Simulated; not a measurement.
# Ir: electron–phonon coupling and the meshes behind it

Iridium (Ir), cubic, space group Fm3̄m (No. 225); a = 3.871 Å. Computed with PBE. λ is the coupling constant of electrons and phonons, and the mesh of the coupling is the one on which the scattering of electrons was summed.

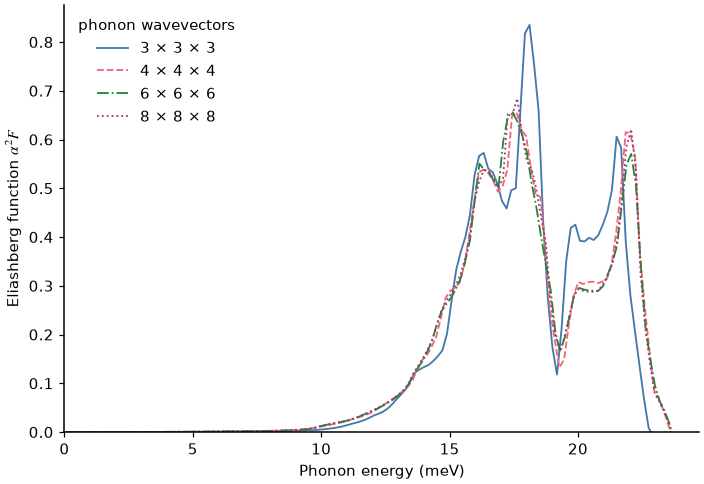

| phonon wavevectors | k-points | mesh of the coupling | λ | resistivity at 300 K (μΩ cm) |
| --- | --- | --- | --- | --- |
| 3 × 3 × 3 | 9 × 9 × 9 | 16 × 16 × 16 | 0.418 | 5.00 |
| 4 × 4 × 4 | 12 × 12 × 12 | 20 × 20 × 20 | 0.416 | 5.23 |
| 6 × 6 × 6 | 24 × 24 × 24 | 32 × 32 × 32 | 0.414 | 4.96 |
| 8 × 8 × 8 | 24 × 24 × 24 | 44 × 44 × 44 | 0.418 | 4.91 |

From the coarsest to the finest set of meshes λ stays at 0.418; the last step changes it by 0.9 %. The table tells which of the meshes change from run to run. Halving the mesh of the coupling within the last run changes λ by 2 %, so it is settled no better than that. How far the last value still is from that of endlessly fine meshes can't be read off these runs.

Spin–orbit coupling is left out; with Ir in the crystal it can change these values noticeably.

Measured cost of the runs behind these results (DFPT phonons and electron-phonon coupling, PBE, Ir, 1 atom, cutoff 420 eV), all on 1 × NVIDIA GB200 (shared by up to 2 runs) with 16 threads of Arm Neoverse V2, shared host:

| k-mesh | q-mesh | dense mesh | wall time |
| --- | --- | --- | --- |
| 9×9×9 | 3×3×3 | 16×16×16 | 18 s |
| 12×12×12 | 4×4×4 | 20×20×20 | 31 s |
| 24×24×24 | 6×6×6 | 32×32×32 | 2.4 min |
| 24×24×24 | 8×8×8 | 44×44×44 | 7.3 min |
